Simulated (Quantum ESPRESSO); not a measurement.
# Monolayer H-WS2: surface electronic structure, part 3 of 7

How far below the vacuum do the levels of monolayer H-WS2 lie, and where along the normal do they sit?

What experiments report for this system:
- Spin–orbit splitting, valence band splitting at K: 0.42 eV (k-resolved PEEM (microARPES), EDC fits; transferred single layer on hBN flake, annealed in UHV). “Imaging microscopic electronic contrasts at the interface of single-layer WS2 with oxide and boron nitride substrates”, 2019, arxiv:1903.10400.
- Band energy, valence band maximum at K above the local valence band maximum at Gamma: 0.2 eV (k-resolved PEEM (microARPES), EDC fits; transferred single layer; same offset found on SiO2, TiO2 and hBN; one value quoted for all three substrates (hBN, SiO2, TiO2); bands strongly broadened on the oxides). “Imaging microscopic electronic contrasts at the interface of single-layer WS2 with oxide and boron nitride substrates”, 2019, arxiv:1903.10400.
- Band energy, top valence band at Gamma, binding energy below Fermi level: 1.91 eV (nanoARPES, EDC fit; single-layer region next to bilayer WS2 on bilayer graphene/SiC; 300 K; Additional peak between bilayer WS2 bands, attributed to a single-layer region; positions vary up to 70 meV; relative to Fermi level). “Nanoscale mapping of quasiparticle band alignment”, 2019, pmc:6650412.

Quantum ESPRESSO 7.5; DFT, PBEsol, plane waves, ultrasoft GBRV pseudopotentials, scalar-relativistic (the session's first sound run).

So far, gap on the k-mesh (eV): step 2 (the crystal that the slab is cut from) 1.30; step 3 (relaxing the atoms) 1.97.

## (4) Self-consistent run

The self-consistent run comes first.

scf.in reads:

```
&control
  calculation = 'scf'
  prefix = 'pes'
  outdir = './tmp'
  pseudo_dir = './pp'
  tprnfor = .true.
/
&system
  ibrav = 0
  nat = 3
  ntyp = 2
  ecutwfc = 40.0
  ecutrho = 200.0
  occupations = 'smearing'
  nbnd = 21
  smearing = 'fd'
  degauss = 0.00147
/
&electrons
  conv_thr = 1.8e-08
  mixing_beta = 0.3
  electron_maxstep = 120
  mixing_mode = 'local-TF'
/
ATOMIC_SPECIES
S 32.0600 s_pbesol_v1.4.uspp.F.UPF
W 183.8400 w_pbesol_v1.2.uspp.F.UPF
CELL_PARAMETERS angstrom
 3.115323030 -0.000000000 0.000000000
 -1.557661520 2.697948890 0.000000000
 0.000000000 0.000000000 18.127251890
ATOMIC_POSITIONS crystal
S 0.666666670 0.333333330 0.587055030
W 0.333333330 0.666666670 0.500067130
S 0.666666670 0.333333330 0.413079490
K_POINTS automatic
12 12 1 0 0 0
```

The run is started by

```bash
OMP_NUM_THREADS=1 mpirun -n 4 pw.x -nk 4 -in scf.in > scf.out
```

The log of the run:

```text
[banner, memory and clock lines left out]
Program PWSCF v.7.5 starts

          URL

     Message from routine setup:
     using ibrav=0 with symmetry is DISCOURAGED, use correct ibrav instead

     G-vector sticks info

     bravais-lattice index     =            0
     lattice parameter (alat)  =       5.8871  a.u.
     unit-cell volume          =    1028.1711 (a.u.)^3
     number of atoms/cell      =            3
     number of atomic types    =            2
     number of electrons       =        26.00
     number of Kohn-Sham states=           21
     kinetic-energy cutoff     =      40.0000  Ry
     charge density cutoff     =     200.0000  Ry
     scf convergence threshold =      1.8E-08
     mixing beta               =       0.3000
     number of iterations used =            8  local-TF  mixing
     Exchange-correlation= SLA  PW   PSX  PSC
                           (   1   4  10   8   0   0   0)

     celldm(1)=   5.887107  celldm(2)=   0.000000  celldm(3)=   0.000000
     celldm(4)=   0.000000  celldm(5)=   0.000000  celldm(6)=   0.000000

     crystal axes: (cart. coord. in units of alat)
               a(1) = (   1.000000  -0.000000   0.000000 )
               a(2) = (  -0.500000   0.866025   0.000000 )
               a(3) = (   0.000000   0.000000   5.818739 )

     reciprocal axes: (cart. coord. in units 2 pi/alat)
               b(1) = (  1.000000  0.577350 -0.000000 )
               b(2) = (  0.000000  1.154701 -0.000000 )
               b(3) = ( -0.000000 -0.000000  0.171859 )

     PseudoPot. # 1 for S  read from file:
     ./pp/s_pbesol_v1.4.uspp.F.UPF
     Pseudo is Ultrasoft + core correction, Zval =  6.0
     Generated by new atomic code, or converted to UPF format
     Using radial grid of  907 points,  6 beta functions with:
                l(1) =   0
                l(2) =   0
                l(3) =   1
                l(4) =   1
                l(5) =   2
                l(6) =   2
     Q(r) pseudized with  8 coefficients,  rinner =    1.300   1.300   1.300
                                                       1.300   1.300

     PseudoPot. # 2 for W  read from file:
     ./pp/w_pbesol_v1.2.uspp.F.UPF
     Pseudo is Ultrasoft + core correction, Zval = 14.0
     Generated by new atomic code, or converted to UPF format
     Using radial grid of  923 points,  8 beta functions with:
                l(1) =   0
                l(2) =   0
                l(3) =   0
                l(4) =   1
                l(5) =   1
                l(6) =   2
                l(7) =   2
                l(8) =   3
     Q(r) pseudized with  6 coefficients,  rinner =    1.350   1.350   1.350
                                                       1.350   1.350   1.350
                                                       1.350

     atomic species   valence    mass     pseudopotential
     S                 6.00    32.06000     S ( 1.00)
     W                14.00   183.84000     W ( 1.00)

      6 Sym. Ops. (no inversion) found

   Cartesian axes

     site n.     atom                  positions (alat units)
         1        S      tau(   1) = (   0.5000000   0.2886751   3.4159201  )
         2        W      tau(   2) = (  -0.0000000   0.5773503   2.9097602  )
         3        S      tau(   3) = (   0.5000000   0.2886751   2.4036018  )

     number of k points=    19  Fermi-Dirac smearing, width (Ry)=  0.0015
                       cart. coord. in units 2pi/alat
        k(    1) = (   0.0000000   0.0000000   0.0000000), wk =   0.0138889
        k(    2) = (   0.0000000   0.0962250   0.0000000), wk =   0.0833333
        k(    3) = (   0.0000000   0.1924501   0.0000000), wk =   0.0833333
        k(    4) = (   0.0000000   0.2886751   0.0000000), wk =   0.0833333
        k(    5) = (   0.0000000   0.3849002   0.0000000), wk =   0.0833333
        k(    6) = (   0.0000000   0.4811252   0.0000000), wk =   0.0833333
        k(    7) = (   0.0000000  -0.5773503   0.0000000), wk =   0.0416667
        k(    8) = (   0.0833333   0.1443376   0.0000000), wk =   0.0833333
        k(    9) = (   0.0833333   0.2405626   0.0000000), wk =   0.1666667
        k(   10) = (   0.0833333   0.3367877   0.0000000), wk =   0.1666667
        k(   11) = (   0.0833333   0.4330127   0.0000000), wk =   0.1666667
        k(   12) = (   0.0833333   0.5292377   0.0000000), wk =   0.1666667
        k(   13) = (   0.1666667   0.2886751   0.0000000), wk =   0.0833333
        k(   14) = (   0.1666667   0.3849002   0.0000000), wk =   0.1666667
        k(   15) = (   0.1666667   0.4811252   0.0000000), wk =   0.1666667
        k(   16) = (   0.1666667   0.5773503   0.0000000), wk =   0.0833333
        k(   17) = (   0.2500000   0.4330127   0.0000000), wk =   0.0833333
        k(   18) = (   0.2500000   0.5292377   0.0000000), wk =   0.1666667
        k(   19) = (   0.3333333   0.5773503   0.0000000), wk =   0.0277778

     Dense  grid:    49061 G-vectors     FFT dimensions: (  27,  27, 160)

     Smooth grid:    35147 G-vectors     FFT dimensions: (  24,  24, 144)

     Initial potential from superposition of free atoms

     starting charge      25.8996, renormalised to      26.0000

     negative rho (up, down):  6.457E-02 0.000E+00
     Starting wfcs are   21 randomized atomic wfcs

     per-process dynamical memory:    48.4 Mb

     Self-consistent Calculation

     iteration #  1     ecut=    40.00 Ry     beta= 0.30
     Davidson diagonalization with overlap
     ethr =  1.00E-02,  avg # of iterations =  6.9

     Threshold (ethr) on eigenvalues was too large:
     Diagonalizing with lowered threshold

     Davidson diagonalization with overlap
     ethr =  3.17E-04,  avg # of iterations =  4.9

     negative rho (up, down):  6.428E-02 0.000E+00

     total energy              =    -207.27781310 Ry
     estimated scf accuracy    <       0.09439900 Ry

     iteration #  2     ecut=    40.00 Ry     beta= 0.30
     Davidson diagonalization with overlap
     ethr =  3.63E-04,  avg # of iterations =  1.0

     negative rho (up, down):  6.523E-02 0.000E+00

     total energy              =    -207.25149567 Ry
     estimated scf accuracy    <       0.06163945 Ry

     iteration #  3     ecut=    40.00 Ry     beta= 0.30
     Davidson diagonalization with overlap
     ethr =  2.37E-04,  avg # of iterations =  2.0

     negative rho (up, down):  6.706E-02 0.000E+00

     total energy              =    -207.25947686 Ry
     estimated scf accuracy    <       0.01267066 Ry

     iteration #  4     ecut=    40.00 Ry     beta= 0.30
     Davidson diagonalization with overlap
     ethr =  4.87E-05,  avg # of iterations =  4.7

     negative rho (up, down):  6.805E-02 0.000E+00

     total energy              =    -207.25799575 Ry
     estimated scf accuracy    <       0.00810436 Ry

     iteration #  5     ecut=    40.00 Ry     beta= 0.30
     Davidson diagonalization with overlap
     ethr =  3.12E-05,  avg # of iterations =  3.8

     negative rho (up, down):  6.722E-02 0.000E+00

     total energy              =    -207.25851202 Ry
     estimated scf accuracy    <       0.00132462 Ry

     iteration #  6     ecut=    40.00 Ry     beta= 0.30
     Davidson diagonalization with overlap
     ethr =  5.09E-06,  avg # of iterations =  6.6

     negative rho (up, down):  6.724E-02 0.000E+00

     total energy              =    -207.25846472 Ry
     estimated scf accuracy    <       0.00064178 Ry

     iteration #  7     ecut=    40.00 Ry     beta= 0.30
     Davidson diagonalization with overlap
     ethr =  2.47E-06,  avg # of iterations =  3.9

     negative rho (up, down):  6.815E-02 0.000E+00

     total energy              =    -207.25844633 Ry
     estimated scf accuracy    <       0.00038307 Ry

     iteration #  8     ecut=    40.00 Ry     beta= 0.30
     Davidson diagonalization with overlap
     ethr =  1.47E-06,  avg # of iterations =  5.2

     negative rho (up, down):  6.783E-02 0.000E+00

     total energy              =    -207.25840082 Ry
     estimated scf accuracy    <       0.00025932 Ry

     iteration #  9     ecut=    40.00 Ry     beta= 0.30
     Davidson diagonalization with overlap
     ethr =  9.97E-07,  avg # of iterations =  1.6

     negative rho (up, down):  6.835E-02 0.000E+00

     total energy              =    -207.25851149 Ry
     estimated scf accuracy    <       0.00005331 Ry

     iteration # 10     ecut=    40.00 Ry     beta= 0.30
     Davidson diagonalization with overlap
     ethr =  2.05E-07,  avg # of iterations =  5.0

     negative rho (up, down):  6.810E-02 0.000E+00

     total energy              =    -207.25851444 Ry
     estimated scf accuracy    <       0.00000299 Ry

     iteration # 11     ecut=    40.00 Ry     beta= 0.30
     Davidson diagonalization with overlap
     ethr =  1.15E-08,  avg # of iterations =  3.9

     negative rho (up, down):  6.763E-02 0.000E+00

     total energy              =    -207.25851760 Ry
     estimated scf accuracy    <       0.00000210 Ry

     iteration # 12     ecut=    40.00 Ry     beta= 0.30
     Davidson diagonalization with overlap
     ethr =  8.09E-09,  avg # of iterations =  2.7

     negative rho (up, down):  6.770E-02 0.000E+00

     total energy              =    -207.25851782 Ry
     estimated scf accuracy    <       0.00000020 Ry

     iteration # 13     ecut=    40.00 Ry     beta= 0.30
     Davidson diagonalization with overlap
     ethr =  7.83E-10,  avg # of iterations =  2.9

     negative rho (up, down):  6.771E-02 0.000E+00

     End of self-consistent calculation

          k = 0.0000 0.0000 0.0000 (  4335 PWs)   bands (ev):

   -73.7553 -38.0557 -37.8206 -37.8206 -14.8640 -13.1709  -6.4821  -2.6581
    -2.6581  -2.1667  -1.3495  -1.3495  -0.1178   3.2044   3.2044   3.3499
     3.3499   5.0860   5.4681   5.7079   6.3960

          k = 0.0000 0.0962 0.0000 (  4333 PWs)   bands (ev):

   -73.7538 -38.0505 -37.8494 -37.8273 -14.7384 -13.1234  -6.3327  -2.9766
    -2.5337  -2.5151  -1.5469  -1.2246  -0.1543   3.0110   3.0891   3.2359
     3.4322   5.2749   5.6126   6.1173   6.6854

          k = 0.0000 0.1925 0.0000 (  4348 PWs)   bands (ev):

   -73.7496 -38.0363 -37.9280 -37.8453 -14.3801 -12.9881  -5.9321  -3.7086
    -3.1651  -2.1919  -2.0031  -1.2792  -0.3695   2.5012   2.9942   3.0878
     3.9452   5.7162   6.0325   6.6942   7.7055

          k = 0.0000 0.2887 0.0000 (  4382 PWs)   bands (ev):

   -73.7439 -38.0342 -38.0165 -37.8702 -13.8448 -12.7880  -5.5364  -4.3970
    -3.8871  -2.5047  -1.7306  -1.5872  -0.8483   2.4054   2.8251   3.4372
     4.4577   6.3677   6.6771   7.1983   8.1021

          k = 0.0000 0.3849 0.0000 (  4406 PWs)   bands (ev):

   -73.7382 -38.1383 -37.9968 -37.8948 -13.2325 -12.5661  -5.8281  -4.5733
    -4.4429  -2.9213  -1.8931  -1.3049  -1.1916   2.7322   2.8832   3.8910
     4.8088   6.8563   7.3254   7.4242   8.1651

          k = 0.0000 0.4811 0.0000 (  4400 PWs)   bands (ev):

   -73.7340 -38.2128 -37.9821 -37.9129 -12.7064 -12.3857  -6.3704  -5.0781
    -4.3975  -3.1899  -2.0748  -1.0436  -1.0435   3.1355   3.2586   4.1565
     4.9852   6.0366   7.5670   7.8199   8.9262

          k = 0.0000-0.5774 0.0000 (  4404 PWs)   bands (ev):

   -73.7324 -38.2402 -37.9766 -37.9193 -12.4889 -12.3150  -6.6032  -5.2651
    -4.4336  -3.2821  -2.1313  -0.9630  -0.8528   3.2908   3.6314   4.2137
     5.0357   5.3903   7.6833   8.0386   9.3371

          k = 0.0833 0.1443 0.0000 (  4334 PWs)   bands (ev):

   -73.7509 -38.0407 -37.9016 -37.8410 -14.4963 -13.0318  -6.0537  -3.4902
    -2.9399  -2.3132  -2.0156  -1.1075  -0.2772   2.6180   2.9850   3.0337
     3.8451   5.5801   5.8970   6.5697   7.4250

          k = 0.0833 0.2406 0.0000 (  4371 PWs)   bands (ev):

[...]
4.4031   6.1353   6.4414   7.1106   8.3192

          k = 0.0833 0.3368 0.0000 (  4385 PWs)   bands (ev):

[...]
4.8148   6.8820   7.1563   7.5784   8.1057

          k = 0.0833 0.4330 0.0000 (  4388 PWs)   bands (ev):

[...]
4.9143   6.7427   7.7443   7.7605   8.6021

          k = 0.0833 0.5292 0.0000 (  4406 PWs)   bands (ev):

[...]
4.7162   5.7228   8.1880   8.2475   9.3177

          k = 0.1667 0.2887 0.0000 (  4400 PWs)   bands (ev):

[...]
4.8955   6.8115   7.0909   7.7528   8.3389

          k = 0.1667 0.3849 0.0000 (  4398 PWs)   bands (ev):

[...]
5.1596   7.5072   7.7396   7.8713   8.5069

          k = 0.1667 0.4811 0.0000 (  4413 PWs)   bands (ev):

[...]
5.1694   6.5045   8.4205   8.6245   9.2863

          k = 0.1667 0.5774 0.0000 (  4424 PWs)   bands (ev):

   -73.7311 -38.2060 -37.9856 -37.9723 -12.3255 -12.2226  -6.1793  -5.5389
    -4.2920  -3.4059  -2.6752  -2.1201  -0.2917   2.9317   3.9446   3.9565
     5.1143   5.8956   8.8115   9.4860   9.4977

          k = 0.2500 0.4330 0.0000 (  4402 PWs)   bands (ev):

   -73.7324 -38.1629 -37.9998 -37.9767 -12.5270 -12.2837  -5.7688  -5.3350
    -4.0442  -3.5610  -3.2801  -1.8455  -0.4679   2.6409   3.5473   3.7630
     5.4952   7.0770   8.2224   8.6682   8.9999

          k = 0.2500 0.5292 0.0000 (  4413 PWs)   bands (ev):

   -73.7303 -38.1679 -38.0422 -37.9693 -12.2310 -12.1655  -5.7455  -5.7259
    -4.2211  -3.5480  -3.3745  -2.1818  -0.1170   2.5559   3.5059   4.1094
     5.7490   6.5174   7.9639   9.2884   9.9444

          k = 0.3333 0.5774 0.0000 (  4416 PWs)   bands (ev):

   -73.7296 -38.1339 -38.0937 -37.9668 -12.1231 -12.1148  -5.8898  -5.4181
    -4.5360  -3.7816  -3.2483  -2.3508   0.1423   2.2235   3.3617   4.3456
     6.0591   6.7262   7.3766   9.4477  10.7535

     the Fermi energy is     1.6666 ev

!    total energy              =    -207.25851788 Ry
     estimated scf accuracy    <          7.1E-09 Ry
     smearing contrib. (-TS)   =      -0.00000000 Ry
     internal energy E=F+TS    =    -207.25851788 Ry

     The total energy is F=E-TS. E is the sum of the following terms:
     one-electron contribution =    -992.67876504 Ry
     hartree contribution      =     496.76182097 Ry
     xc contribution           =     -57.87790297 Ry
     ewald contribution        =     346.53632917 Ry

     convergence has been achieved in  13 iterations

     negative rho (up, down):  6.771E-02 0.000E+00

     Forces acting on atoms (cartesian axes, Ry/au):

     atom    1 type  1   force =     0.00000000    0.00000000    0.00229408
     atom    2 type  2   force =     0.00000000    0.00000000    0.00000279
     atom    3 type  1   force =     0.00000000   -0.00000000   -0.00229687

     Total force =     0.003246     Total SCF correction =     0.000122

     XML data file, charge density, pseudopotentials, collected wavefunctions

                                        0.00s GPU  (     324 calls)
```

The job ended after 16 s (4 MPI ranks of Arm Neoverse V2, shared host; 63 s of CPU time).

This step gave:

```yaml
free_energy: -2819.8958 eV
fermi_energy: 1.667 eV
```

## (5) Planar potential and vacuum level

pp.x writes the bare plus Hartree potential and average.x takes its planar mean, whose flat part in the vacuum is the vacuum level.

pp.in reads:

```
&inputpp
  prefix = 'pes'
  outdir = './tmp'
  filplot = 'v.dat'
  plot_num = 11
/
```

average.in reads:

```
1
v.dat
1.0
400
3
3.779
```

The run is started by

```bash
OMP_NUM_THREADS=1 pp.x -in pp.in > pp.out
OMP_NUM_THREADS=1 average.x < average.in > average.out
```

The log of the run:

```text
[banner, memory and clock lines left out]
Program POST-PROC v.7.5 starts

          URL

     ./tmp/pes.save/

     IMPORTANT: XC functional enforced from input :
     Exchange-correlation= PBESOL
                           (   1   4  10   8   0   0   0)
     Any further DFT definition will be discarded
     Please, verify this is what you really want

     G-vector sticks info

     negative rho (up, down):  6.771E-02 0.000E+00

     Calling punch_plot, plot_num =  11
     Writing data to file  v.dat
     Message from routine chdens:
     namelist plot not found or invalid, exiting
```

It took 2.1 s on 1 MPI rank.

This step gave:

```
ionisation potential, upper face                                    : 5.693 eV
upper vacuum level less the lowest empty level (Kohn–Sham affinity) : 3.726 eV
ionisation potential, lower face                                    : 5.693 eV
```

From the valence-band maximum. Table of planar mean, electrostatic potential by z:

| z (Å) | planar mean, electrostatic potential (eV) |
| --- | --- |
| 0 | 5.69 |
| 2 | 5.69 |
| 4 | 5.69 |
| 6 | 5.22 |
| 8 | -7.90 |
| 10 | -6.54 |
| 12 | 4.98 |
| 14 | 5.69 |
| 16 | 5.69 |
| 18 | 5.69 |

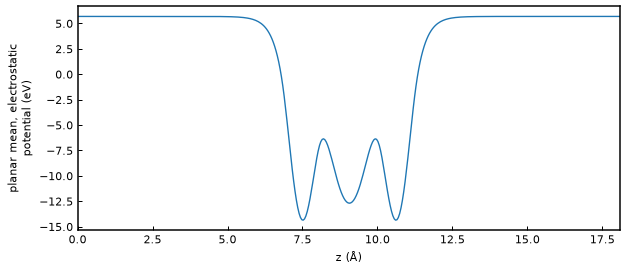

Planar mean, electrostatic potential against z.

(Continued in part 4 of 7.)

[Logs are printed without paths, hosts, clocks, repeated set-up lines and the standing remarks that a program may print on its own settings, such as how far it seeks lower states.]

[Hosts, paths, dates, database ids (printed as entryN), source tags and the programs' standing remarks are cut or masked in the printed files.]

[Maps of the electrostatic potential energy from the unnamed code leave out the sawtooth potential of an applied field or a dipole correction, so their vacuum need not be flat; work functions include it.]
